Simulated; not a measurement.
**The self-interstitial Al_i (6-fold void) in AlN (F-43m) at charge +2**

One charge state (+2) of a self-interstitial in AlN (F-43m), run in a cell of 54 host atoms with 1 Al put in.

Main program and level: unnamed code; plane-wave PAW DFT, r2SCAN and PBEsol; relaxation and single points of a defect supercell at fixed charge in a uniform background.

**1. The starting structure**

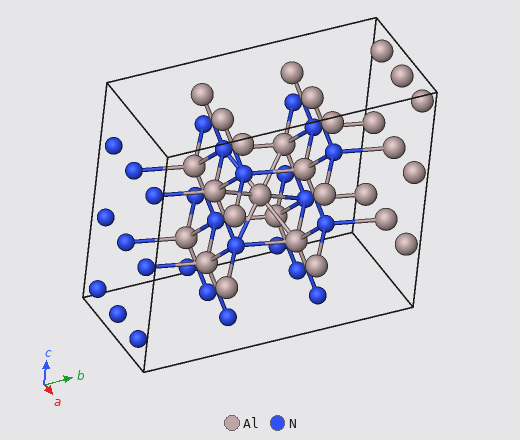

Start, viewed slightly off an axis; aluminium light grey, nitrogen blue. Bonds to atoms that aren't drawn are left out.

The cell holds 55 atoms: 28 Al and 27 N. Cell: a = 9.269 Å, b = 9.269 Å, c = 9.269 Å, α = 60.0°, β = 60.0°, γ = 60.0°. It derives from AlN (space group F-43m). Nearest the centre at fractional (0.875, 0.208, 0.208): Al55 at 0.00 Å, N2 at 1.81 Å, Al3 at 1.81 Å, Al7 at 1.81 Å, N44 at 1.81 Å, N40 at 1.81 Å, Al45 at 1.81 Å, N38 at 2.84 Å. The cell carries charge +2.

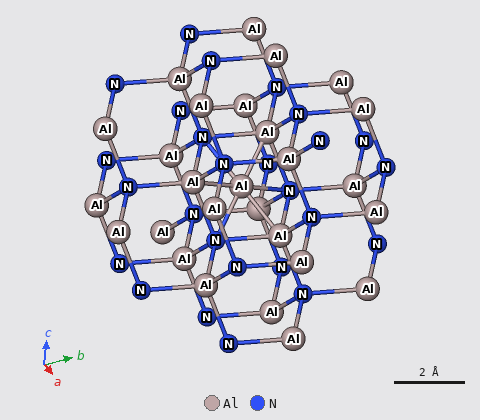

The atoms within 5 Å of the centre.

Coordinates:

```xyz
55
Lattice="0.0000 6.5542 6.5542 6.5542 0.0000 6.5542 6.5542 6.5542 0.0000" Properties=species:S:1:pos:R:3 pbc="T T T"
Al    0.0000    0.0000    0.0000
N     1.0924    1.0924    1.0924
Al    2.1847    2.1847    0.0000
N     3.2771    3.2771    1.0924
Al    4.3695    4.3695    0.0000
N     5.4618    5.4618    1.0924
Al    2.1847    0.0000    2.1847
N     3.2771    1.0924    3.2771
Al    4.3695    2.1847    2.1847
N     5.4618    3.2771    3.2771
Al    6.5542    4.3695    2.1847
N     7.6466    5.4618    3.2771
Al    4.3695    0.0000    4.3695
N     5.4618    1.0924    5.4618
Al    6.5542    2.1847    4.3695
N     7.6466    3.2771    5.4618
Al    8.7389    4.3695    4.3695
N     9.8313    5.4618    5.4618
Al    0.0000    2.1847    2.1847
N     1.0924    3.2771    3.2771
Al    2.1847    4.3695    2.1847
N     3.2771    5.4618    3.2771
Al    4.3695    6.5542    2.1847
N     5.4618    7.6466    3.2771
Al    2.1847    2.1847    4.3695
N     3.2771    3.2771    5.4618
Al    4.3695    4.3695    4.3695
N     5.4618    5.4618    5.4618
Al    6.5542    6.5542    4.3695
N     7.6466    7.6466    5.4618
Al    4.3695    2.1847    6.5542
N     5.4618    3.2771    7.6466
Al    6.5542    4.3695    6.5542
N     7.6466    5.4618    7.6466
Al    8.7389    6.5542    6.5542
N     9.8313    7.6466    7.6466
Al    0.0000    4.3695    4.3695
N     1.0924    5.4618    5.4618
Al    2.1847    6.5542    4.3695
N     3.2771    7.6466    5.4618
Al    4.3695    8.7389    4.3695
N     5.4618    9.8313    5.4618
Al    2.1847    4.3695    6.5542
N     3.2771    5.4618    7.6466
Al    4.3695    6.5542    6.5542
N     5.4618    7.6466    7.6466
Al    6.5542    8.7389    6.5542
N     7.6466    9.8313    7.6466
Al    4.3695    4.3695    8.7389
N     5.4618    5.4618    9.8313
Al    6.5542    6.5542    8.7389
N     7.6466    7.6466    9.8313
Al    8.7389    8.7389    8.7389
N     9.8313    9.8313    9.8313
Al    2.7309    7.1004    7.1004
```

Screening for the image-charge correction: ε∞ = 4.64, ε0 = 8.51, computed on the host (DFPT, PBEsol, on the r2SCAN cell), and a cell off the functional's own equilibrium shifts the ionic part.

The cell's shortest repeat is 9.3 Å.

The total moment is held at 1 μB.

**2. Relaxing the atoms, r2SCAN**

Each atom starts 0.05 Å or so off its site in a random direction: a symmetric start keeps its symmetry, and would miss off-centre moves and Jahn–Teller distortions. Forces are taken at one point at (¼, ¼, ¼). The cell holds 2 electrons fewer than the neutral one, with a uniform background that keeps it neutral on the whole. The electron count is odd, so at least one spin is unpaired; this run locks the moment at 1 μB.

Input file qp2_M1.relax/input.yaml:

```yaml
crystal:
  lattice:
    - [0.0, 2.18472995, 2.18472995]
    - [2.18472995, 0.0, 2.18472995]
    - [2.18472995, 2.18472995, 0.0]
  atoms:
    - { symbol: Al, position: [0.0, 0.0, 0.0] }
    - { symbol: "N", position: [0.25, 0.25, 0.25] }
  supercell: [3, 3, 3]
  defects:
    - { interstitial: { symbol: Al, position: [0.875, 0.208333, 0.208333] } }
total_charge: 2
basis:
  ecutwfc: 500
  xc_grid: 2
hamiltonian:
  xc: r2scan
  pseudopotentials: { kind: paw, paw: { folder: soft_1 } }
kpoints:
  mp_grid: { grid: [1, 1, 1], shift: [0.25, 0.25, 0.25] }
magnetization:
  spin_polarized: true
  initial_magnetization: 1
  spin_locking: { lock_magnetization: hard }
scf:
  occupations: { method: fixed }
  max_iter: 100
output:
  forces: true
  charged_corrections: { epsilon: 4.64, static_epsilon: 8.51 }
relax:
  f_tol: 0.02
  max_steps: 80
  random_displacement: { amplitude: 0.05, seed: 7007 }
checkpoint:
  write: "../qp2_M1.relax.run"
  compress: false
  write_wavefunctions: true
  write_every: 100000
```

Run with:

```bash
> dft run input.yaml --threads 4 --pin off --max-ram 7536MiB --backend cpu --events-out ev --progress --plain --runs-dir out
```

Numbers of over 12 decimals in the logs are rounded to 6 here.

What it wrote:

```text
[... repeated set-up lines and file paths are left out, and long positions are rounded to six places ...]
Warning: This run holds its total moment fixed (magnetization.spin_locking.lock_magnetization: hard) and mixes its density by anderson or broyden (scf.mixing.algorithm, typed or taken by auto). [...]
Engine: dft, aarch64-unknown-linux-gnu
Pseudopotentials: kind: paw
Pseudopotential: Al, paw, valence charge 3, recommended cutoff 500 eV (meta_gga), soft_1/Al.paw
Pseudopotential: N, paw, valence charge 5, recommended cutoff 500 eV (meta_gga), soft_1/N.paw
Functional definition: r2SCAN
  parameter k0 = 0.174
  parameter k1 = 0.065
  parameter a1 = 4.9479
  exchange = r2scan_x(k0 = k0, k1 = k1, a1 = a1)
  correlation = r2scan_c
Crystal: 55 atoms, lattice volume = 563.102 Å³
Basis set: ecut = 500 eV, 14331 PW (Γ), exchange–correlation on 144×144×144 points (8 copies of the dense FFT grid, shifted against one another)
Bands: 164, of which v1, the nominal top of the filled ones, is band 109 counted from 1 (108 counted from 0)
Symmetry: 1 space group operations
k-points: 1
Non-local potential: Al, projectors of the file, l = 0: 2, l = 1: 2, l = 2: 1
Non-local potential: N, projectors of the file, l = 0: 2, l = 1: 2, l = 2: 1
PAW form: soft (Blöchl's): semilocal exchange-correlation on the pseudo side does not see the compensation charge
PAW frozen core: Al, regenerated for the run's functional (the file was generated under x = pbe(κ = 0.804, μ = 0.219515), c = pbe(β = 0.066725))
PAW frozen core: N, regenerated for the run's functional (the file was generated under x = pbe(κ = 0.804, μ = 0.219515), c = pbe(β = 0.066725))
PAW one-centre angular grid: Al, 302 points (default); XC on 160 Gauss nodes
PAW one-centre angular grid: N, 302 points (default); XC on 160 Gauss nodes
Initial density: superposition of atomic densities (chi_scale 0.1, normalization cell, long waves kept (reshape's long-wave potential 0.14 eV rms))
Starting moments: Σ|m| = 1 μB on 55 of 55 sites
Initial wavefunctions: pseudopotential atomic-orbital guess
Functional: x = r2scan, c = r2scan; τ floored in thin density (d = 2e-4 eV/Å³)
SCF iter   1: F=—  HF=-25638.674144 eV  |F-HF|=—  |Δ(HF+E_count)|=         —  Δρ=7.24e-2 (↑7.23e-2 ↓7.24e-2)  dr2=1.45e2  dr2_τ=3.95e0  dr2_m=1.29e-1  M=1.000 μB ∫|m|=1.010 μB  β_m=1.20  ethr=3.10e-3  ⟨swp⟩=5.0  Hψ=1146  notcnv=0  defer=104
preconditioner: auto → Resta (q_TF=auto, 2.327 Å⁻¹)  ε∞=3.3  [insulator: Δε(μ)=2.364 eV  Ē_g=15.336 eV  n_scr=112 (ndim 8)  ℏωp=23.1 eV  f_vac=0.000  ε∞_Penn≈3.3]
spin=Collinear: Resta preconditioning applied to the charge; magnetization (m = ρ↑ − ρ↓) channel mixes plain (no charge-response kernel on spin).
SCF iter   2: F=—  HF=-25609.293299 eV  |F-HF|=—  |Δ(HF+E_count)|=    2.94e1  Δρ=3.70e-2 (↑3.69e-2 ↓3.70e-2)  dr2=3.91e1  dr2_τ=3.27e-1  dr2_m=2.41e-3  M=1.000 μB ∫|m|=1.100 μB  β_m=1.20  ethr=3.10e-3  ⟨swp⟩=3.0  Hψ=576  notcnv=0  defer=106  κ⁻¹=1.0e0(r=1)
SCF iter   3: F=—  HF=-25604.057657 eV  |F-HF|=—  |Δ(HF+E_count)|=    5.24e0  Δρ=1.83e-2 (↑1.83e-2 ↓1.83e-2)  dr2=4.95e0  dr2_τ=4.92e-2  dr2_m=1.48e-3  M=1.000 μB ∫|m|=1.124 μB  β_m=1.20  ethr=3.10e-3  ⟨swp⟩=3.0  Hψ=515  notcnv=0  defer=106  κ⁻¹=5.9e-2(r=2)
SCF iter   4: F=—  HF=-25604.465852 eV  |F-HF|=—  |Δ(HF+E_count)|=   4.08e-1  Δρ=1.21e-2 (↑1.21e-2 ↓1.21e-2)  dr2=1.74e0  dr2_τ=2.40e-2  dr2_m=3.78e-4  M=1.000 μB ∫|m|=1.114 μB  β_m=1.20  ethr=2.28e-3  ⟨swp⟩=2.0  Hψ=291  notcnv=0  defer=107  κ⁻¹=6.4e-3(r=3)
SCF iter   5: F=—  HF=-25604.607446 eV  |F-HF|=—  |Δ(HF+E_count)|=   1.42e-1  Δρ=1.68e-3 (↑1.56e-3 ↓1.68e-3)  dr2=5.12e-2  dr2_τ=7.76e-4  dr2_m=5.20e-4  M=1.000 μB ∫|m|=1.094 μB  β_m=1.20  ethr=8.03e-4  ⟨swp⟩=2.0  Hψ=372  notcnv=0  defer=106  κ⁻¹=1.3e-4(r=4)
SCF iter   6: F=—  HF=-25604.606559 eV  |F-HF|=—  |Δ(HF+E_count)|=   8.88e-4  Δρ=9.09e-4 (↑9.09e-4 ↓8.56e-4)  dr2=1.52e-2  dr2_τ=1.67e-4  dr2_m=1.79e-4  M=1.000 μB ∫|m|=1.095 μB  β_m=1.20  ethr=2.36e-5  ⟨swp⟩=3.0  Hψ=423  notcnv=0  defer=107  κ⁻¹=1.1e-4(r=5)
SCF iter   7: F=—  HF=-25604.608869 eV  |F-HF|=—  |Δ(HF+E_count)|=   2.31e-3  Δρ=3.51e-4 (↑3.29e-4 ↓3.51e-4)  dr2=1.75e-3  dr2_τ=2.16e-5  dr2_m=1.02e-5  M=1.000 μB ∫|m|=1.096 μB  β_m=1.20  ethr=7.02e-6  ⟨swp⟩=3.0  Hψ=424  notcnv=0  defer=107  κ⁻¹=1.3e-5(r=6)
SCF iter   8: F=—  HF=-25604.608852 eV  |F-HF|=—  |Δ(HF+E_count)|=   1.65e-5  Δρ=2.40e-4 (↑2.37e-4 ↓2.40e-4)  dr2=7.57e-4  dr2_τ=9.95e-6  dr2_m=3.50e-6  M=1.000 μB ∫|m|=1.095 μB  β_m=1.20  ethr=8.06e-7  ⟨swp⟩=2.0  Hψ=338  notcnv=0  defer=107  κ⁻¹=3.3e-6(r=7)
SCF iter   9: F=—  HF=-25604.609095 eV  |F-HF|=—  |Δ(HF+E_count)|=   2.43e-4  Δρ=6.21e-5 (↑6.21e-5 ↓5.97e-5)  dr2=8.65e-5  dr2_τ=1.00e-6  dr2_m=4.59e-7  M=1.000 μB ∫|m|=1.094 μB  β_m=1.20  ethr=3.49e-7  ⟨swp⟩=2.0  Hψ=391  notcnv=0  defer=107  κ⁻¹=3.4e-7(r=8)
SCF iter  10: F=—  HF=-25604.609104 eV  |F-HF|=—  |Δ(HF+E_count)|=   8.65e-6  Δρ=2.47e-5 (↑2.47e-5 ↓2.41e-5)  dr2=8.62e-6  dr2_τ=1.97e-7  dr2_m=6.39e-8  M=1.000 μB ∫|m|=1.094 μB  β_m=1.20  ethr=4.61e-9  ⟨swp⟩=1.5  Hψ=908  notcnv=0  κ⁻¹=3.8e-7(r=8)
SCF iter  11: F=-25604.609103 eV  HF=-25604.609103 eV  |F-HF|=4.90e-7  |Δ(HF+E_count)|=   7.00e-7  Δρ=1.45e-5 (↑1.45e-5 ↓1.44e-5)  dr2=2.22e-6  dr2_τ=6.49e-8  dr2_m=1.44e-8  M=1.000 μB ∫|m|=1.095 μB  ethr=3.97e-9  ⟨swp⟩=3.0  Hψ=737  notcnv=0
SCF 1 converged in 11 iterations: F = -25604.609103 eV  dr2 = 2.22e-6
  greatest PAW one-centre occupation: 0.814 electrons in one spin orbital (limit 2), on the N atom at site 43 (counted from 0), in its partial waves of l = 0
relax step   1: F+E_penalty+E_count = -25604.60910288 eV  Δ(F+E_penalty+E_count) = +0.000e0 eV  max|allowed force component| = 1.743e1 eV/Å  Δτ_max = 0.0000 Å  (11 SCF iters, dr2 threshold 1.00e-5 eV, accepted)
[... the SCF cycles and remarks between the steps are left out from here to the last step ...]
relax step   2: F+E_penalty+E_count = -25613.53840159 eV  Δ(F+E_penalty+E_count) = -8.929e0 eV  max|allowed force component| = 7.718e0 eV/Å  Δτ_max = 0.1954 Å  (8 SCF iters, dr2 threshold 1.00e-4 eV, accepted)
relax step   3: F+E_penalty+E_count = -25616.89124553 eV  Δ(F+E_penalty+E_count) = -3.353e0 eV  max|allowed force component| = 1.321e0 eV/Å  Δτ_max = 0.1911 Å  (8 SCF iters, dr2 threshold 1.00e-4 eV, accepted)
relax step   4: F+E_penalty+E_count = -25617.56595706 eV  Δ(F+E_penalty+E_count) = -6.747e-1 eV  max|allowed force component| = 1.491e0 eV/Å  Δτ_max = 0.2000 Å  (7 SCF iters, dr2 threshold 1.00e-4 eV, accepted)
[...]
relax step  10: F+E_penalty+E_count = -25618.90009867 eV  Δ(F+E_penalty+E_count) = -3.403e-3 eV  max|allowed force component| = 6.010e-2 eV/Å  Δτ_max = 0.0071 Å  (8 SCF iters, dr2 threshold 5.76e-7 eV, accepted)
SCF iter   1: F=—  HF=-25618.901238 eV  |F-HF|=—  |Δ(HF+E_count)|=         —  Δρ=1.41e-4 (↑1.41e-4 ↓1.40e-4)  dr2=6.43e-4  dr2_τ=1.90e-4  dr2_m=8.35e-7  M=1.000 μB ∫|m|=1.110 μB  β_m=1.20  ethr=3.07e-6  ⟨swp⟩=4.0  Hψ=645  notcnv=0  defer=107
SCF iter   2: F=—  HF=-25618.901180 eV  |F-HF|=—  |Δ(HF+E_count)|=   5.85e-5  Δρ=9.35e-5 (↑9.35e-5 ↓9.31e-5)  dr2=2.74e-4  dr2_τ=7.44e-7  dr2_m=4.04e-8  M=1.000 μB ∫|m|=1.110 μB  β_m=1.20  ethr=2.96e-7  ⟨swp⟩=1.5  Hψ=345  notcnv=0  defer=98  κ⁻¹=1.0e0(r=1)
SCF iter   3: F=—  HF=-25618.901112 eV  |F-HF|=—  |Δ(HF+E_count)|=   6.76e-5  Δρ=4.12e-5 (↑4.08e-5 ↓4.12e-5)  dr2=4.87e-5  dr2_τ=1.74e-7  dr2_m=7.75e-9  M=1.000 μB ∫|m|=1.110 μB  β_m=1.20  ethr=1.26e-7  ⟨swp⟩=2.0  Hψ=327  notcnv=0  defer=98  κ⁻¹=2.1e-1(r=2)
SCF iter   4: F=—  HF=-25618.900875 eV  |F-HF|=—  |Δ(HF+E_count)|=   2.37e-4  Δρ=1.70e-5 (↑1.69e-5 ↓1.70e-5)  dr2=7.90e-6  dr2_τ=4.93e-8  dr2_m=2.12e-9  M=1.000 μB ∫|m|=1.110 μB  β_m=1.20  ethr=2.24e-8  ⟨swp⟩=2.0  Hψ=389  notcnv=0  defer=98  κ⁻¹=6.8e-3(r=3)
SCF iter   5: F=—  HF=-25618.900874 eV  |F-HF|=—  |Δ(HF+E_count)|=   4.08e-7  Δρ=7.85e-6 (↑7.85e-6 ↓7.60e-6)  dr2=1.52e-6  dr2_τ=7.67e-9  dr2_m=2.84e-9  M=1.000 μB ∫|m|=1.110 μB  β_m=1.20  ethr=3.64e-9  ⟨swp⟩=2.0  Hψ=376  notcnv=0  defer=98  κ⁻¹=5.1e-4(r=4)
SCF iter   6: F=—  HF=-25618.900874 eV  |F-HF|=—  |Δ(HF+E_count)|=   6.88e-8  Δρ=2.76e-6 (↑2.35e-6 ↓2.76e-6)  dr2=1.85e-7  dr2_τ=1.22e-9  dr2_m=2.87e-9  M=1.000 μB ∫|m|=1.110 μB  β_m=1.20  ethr=7.00e-10  ⟨swp⟩=2.0  Hψ=385  notcnv=0  defer=98  κ⁻¹=1.3e-4(r=5)
SCF iter   7: F=—  HF=-25618.900874 eV  |F-HF|=—  |Δ(HF+E_count)|=   1.08e-8  Δρ=1.00e-6 (↑9.52e-7 ↓1.00e-6)  dr2=1.77e-8  dr2_τ=1.60e-10  dr2_m=4.40e-10  M=1.000 μB ∫|m|=1.110 μB  β_m=1.20  ethr=4.61e-11  ⟨swp⟩=3.5  Hψ=771  notcnv=0  κ⁻¹=6.8e-5(r=6)
SCF iter   8: F=-25618.900874 eV  HF=-25618.900874 eV  |F-HF|=1.42e-9  |Δ(HF+E_count)|=   6.79e-9  Δρ=5.87e-7 (↑5.87e-7 ↓5.84e-7)  dr2=5.37e-9  dr2_τ=4.80e-11  dr2_m=2.77e-11  M=1.000 μB ∫|m|=1.110 μB  ethr=8.17e-12  ⟨swp⟩=3.0  Hψ=635  notcnv=0
SCF 11 converged in 8 iterations: F = -25618.900874 eV  dr2 = 5.37e-9
relax step  11: F+E_penalty+E_count = -25618.90087436 eV  Δ(F+E_penalty+E_count) = -7.757e-4 eV  max|allowed force component| = 9.906e-3 eV/Å  Δτ_max = 0.0024 Å  (8 SCF iters, accepted)
NSCF: frozen V_eff on 1 k-points
the band table was solved once a step of the walk had ended and its energy, with any forces and stress, was formed, with the checks that follow a solve (1909 applications of the Hamiltonian). They found nothing against the state; [...]
iter 1 solved again at ethr=2.47e-12 eV; its pass at ethr=3.10e-3 eV (dr2=5.36e-9 eV) is discarded
SCF iter   1: F=—  HF=-25618.900874 eV  |F-HF|=—  |Δ(HF+E_count)|=         —  Δρ=5.87e-7 (↑5.87e-7 ↓5.84e-7)  dr2=5.34e-9  dr2_τ=4.81e-11  dr2_m=2.75e-11  M=1.000 μB ∫|m|=1.110 μB  β_m=1.20  ethr=2.47e-12  ⟨swp⟩=1.0  Hψ=914  notcnv=0
SCF iter   2: F=-25618.900874 eV  HF=-25618.900874 eV  |F-HF|=1.02e-9  |Δ(HF+E_count)|=  9.53e-10  Δρ=4.36e-7 (↑4.36e-7 ↓4.35e-7)  dr2=3.01e-9  dr2_τ=2.51e-11  dr2_m=1.28e-12  M=1.000 μB ∫|m|=1.110 μB  ethr=2.46e-12  ⟨swp⟩=2.0  Hψ=517  notcnv=0
SCF 12 converged in 2 iterations: F = -25618.900874 eV  dr2 = 3.01e-9
NSCF: frozen V_eff on 1 k-points
the band table was solved once a step of the walk had ended and its energy, with any forces and stress, was formed, with the checks that follow a solve (1263 applications of the Hamiltonian). They found nothing against the state; [...]
SCF converged after 2 iterations
Stability not checked: this state was not tested for a lower state beside it, because the mixer in use, unlike msr1, does not test its closes by its own steps (another_mixer; see scf.mixing.algorithm and scf.lower_state_search)
Magnetization: 1.0000 μB (109.0000 up, 108.0000 down)
Absolute magnetization: 1.1121 μB (∫|ρ↑−ρ↓|, with the PAW one-centre terms)
Spin contamination: 0.0043 ħ² per cell (⟨S²⟩ above its minimum at these occupations)
Per-site moments (μB) at R_I (Å): [(0.00342745, 0.746878), (0.033770, 0.757707), (0.00482222, 0.746333), [... 52 left out ...]
Free energy (F): -25618.900874 eV
Harris-Foulkes:  -25618.900874 eV  (|F-HF|=1.02e-9)
Internal energy: -25618.900874 eV  (E = F + TS)
E sigma→0 (E₀):  -25618.900874 eV
Fermi energy:    10.904831 (↑ 10.904831, ↓ 6.956228) eV
--- Per-component energies (eV) ---
  E_band       = 356.077358
  E_kinetic    = 4286.076145
  E_local      = -5666.606063  (includes V_loc(G=0)·N_el)
  E_nonlocal   = 1184.699334
  E_hartree    = 2124.202940
  E_xc         = -2623.820055
  E_vxc        = -3198.011568  (∫ρ·V_xc dr)
  E_paw        = -16810.413483  (= ΣΔE_a)
  E_vpaw       = -668.604252  (= ΣTr[D̂ρ^β])
  E_aug_tail   = -0.000229  (compensation charges beyond the density's cutoff)
  E_vtau       = 170.118109  (kinetic-family band-sum trace: ∫τ·v_τ [+ j·A + Jᵃ·Aᵃ] dr)
  E_ewald      = -8110.558186
  E_core_change = -2.481276  (= ΣΔE_core)
  E_smearing   = -0.000000  (= −TS)
  E_closure    = -0.000000  (closes the sum)
  E_deformation_potential = 35.280532  (in the stress; not in F)
  Σ components = -25618.900874   (vs F -25618.900874, Δ=0.00e0)
--- Forces (eV/Å), atoms counted from 1 ---
  atom   1  Al     0.00760753     0.00038488    -0.00020220
  atom   2  N     -0.00428001     0.00166122     0.00237427
  atom   3  Al     0.00653539     0.00173168     0.00831224
  [... 3 atoms left out ...]
  atom   7  Al     0.00689116     0.00778492     0.00342282
  [... 30 atoms left out ...]
  atom  38  N     -0.00382047    -0.00407958    -0.00346315
  atom  39  Al    -0.00095262     0.00036242     0.00775606
  atom  40  N      0.00207988     0.00177929    -0.00551683
  [... 3 atoms left out ...]
  atom  44  N      0.00154869    -0.00483379     0.00198942
  atom  45  Al     0.00215004     0.00810382     0.00781909
  [... 9 atoms left out ...]
  atom  55  Al    -0.00471571    -0.00410483    -0.00468611
  max |Σ_I F_I| component: 2.78e-2 eV/Å
--- Charged-cell corrections in eV (Makov–Payne, q = +2.000 e, ε = 8.510) ---
  F (periodic)     = -25618.900874  (uncorrected; the corrections below are reported, never added to it)
  E_corr1          = +1.183667  (monopole, q²α_M/2εL)
  F Makov-Payne    = -25617.717207  (F + E_corr1; no measured alignment; for a localised charge, not one spread in a band: unchecked)
  no potential alignment in this run, which stands beside a crystal: run the host's input off dft write-host-input, and read the two finished runs by dft place-levels (neither reads a slab, a wire or a sheet, whose cell leaves a vacuum)
--- Band table (eV) ---
  k-point 0 ↑: bands = ["-9.2648", "-8.3036", "-7.9711", "-7.9709", [... 156 left out ...] "18.6265", "18.8070", "18.8071", "18.9202"]
  k-point 0 ↓: bands = ["-9.1969", "-8.2781", "-7.9117", "-7.9114", [... 156 left out ...] "18.7118", "18.8233", "18.8233", "19.0148"]
--- Relaxed structure (11 steps of the walk, 10 accepted, 0 SCFs on fresh bases) ---
  F+E_penalty+E_count = -25618.90087436 eV   max|allowed force component| = 9.906e-3 eV/Å
  atoms:
    - { symbol: Al, position: [0.018947, -0.015794, -0.016180] }
    - { symbol: N, position: [0.079442, 0.081704, 0.081336] }
    - { symbol: Al, position: [0.015905, -0.009025, 0.348562] }
    [... 3 atoms left out ...]
    - { symbol: Al, position: [0.015908, 0.348927, -0.009392] }
    [... 30 atoms left out ...]
    - { symbol: N, position: [0.755956, 0.088968, 0.088593] }
    - { symbol: Al, position: [0.651194, -0.015797, 0.351584] }
    - { symbol: N, position: [0.748701, 0.081711, 0.412082] }
    [... 3 atoms left out ...]
    - { symbol: N, position: [0.748693, 0.412459, 0.081337] }
    - { symbol: Al, position: [0.657961, 0.348928, 0.348546] }
    [... 9 atoms left out ...]
    - { symbol: Al, position: [0.837312, 0.170324, 0.169948] }
```

It took 3.4 min on 4 threads of Arm Neoverse V1, shared host; peak memory 1.8 GiB.

[end of part 1 of 2]

[Logs are printed without paths, hosts, clocks, repeated set-up lines and the standing remarks that a program may print on its own settings, such as how far it seeks lower states.]

[Hosts, paths, dates, database ids (printed as entryN), source tags and the programs' standing remarks are cut or masked in the printed files.]

[A defect's name tells the site on which it was built; relaxed atoms can leave that site.]

[For some hosts the program warned that the k-mesh of the response run may be too coarse for force constants and the static dielectric constant; such warnings are not shown here.]
